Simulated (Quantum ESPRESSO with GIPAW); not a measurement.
# BaZnCO3F2: what the 13C spectrum says of the structure

A crystal of composition BaZnCO3F2 (one database entry, not always the ambient form) has the 13C spectrum and parameters below, calculated by GIPAW (PBEsol; shifts against TMS, scatter of the reference line 0.8 ppm; spans on the shift scale).

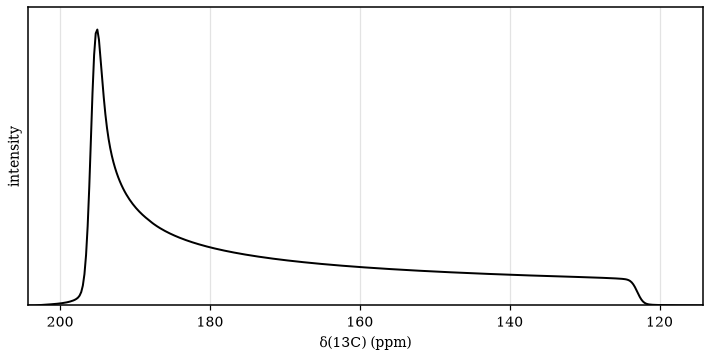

Simulated spectrum: 13C static powder, 9.4 T (100.7 MHz), lines broadened by 1.5 ppm; rigid lattice, with dipolar and J couplings left out. Most prominent maxima (ppm: height): 195.0: 1.00.

```tsv
line	δ_iso (ppm)	relative area	span (ppm)	skew
A	171.4	1	72.6	1.00
```

**Question.** What do these values say of the surroundings and site symmetry of C?

A: skew ±1 point to an axis of order three or more.  The structure behind these values (space group P6_3/m; other structures could give like values):

```tsv
line	surroundings	neighbours	bonds (Å)	site symmetry
A	CO3	3	1.291	-6
```

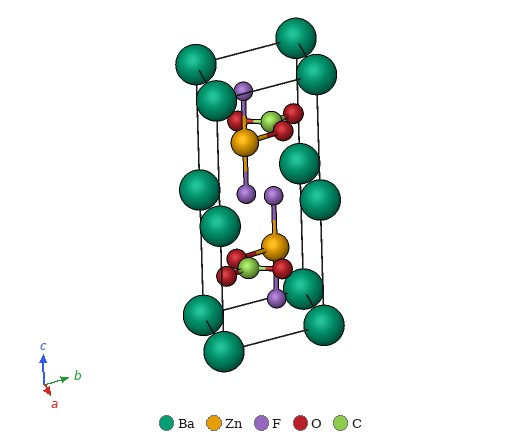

The structure (barium teal, zinc orange, fluorine purple, oxygen red, carbon green). Some periodic images of atoms are drawn too.

Wall times in the study that this comes from, which may hold more runs than are used here (PBEsol, BaZnCO3F2, 16 atoms, k-mesh 4×4×2, cutoff 55 Ry), all on 4 MPI ranks of Arm Neoverse V1, shared host:

| program | run | wall time |
| --- | --- | --- |
| Quantum ESPRESSO's pw.x | SCF | 1.9 min |
| Quantum ESPRESSO's gipaw.x | NMR shieldings | 22 min |

Each time is that of one step. Some steps read the files of earlier runs, which need not all be listed here.

[Banner, clock, file and message-heading lines were taken out of the pw.x and gipaw.x logs.]

[Logs are printed without paths, hosts, clocks, repeated set-up lines and the standing remarks that a program may print on its own settings, such as how far it seeks lower states.]

[Hosts, paths, dates, database ids (printed as entryN), source tags and the programs' standing remarks are cut or masked in the printed files.]

[This study's Quantum ESPRESSO runs used a patched development version (8.0dev).]
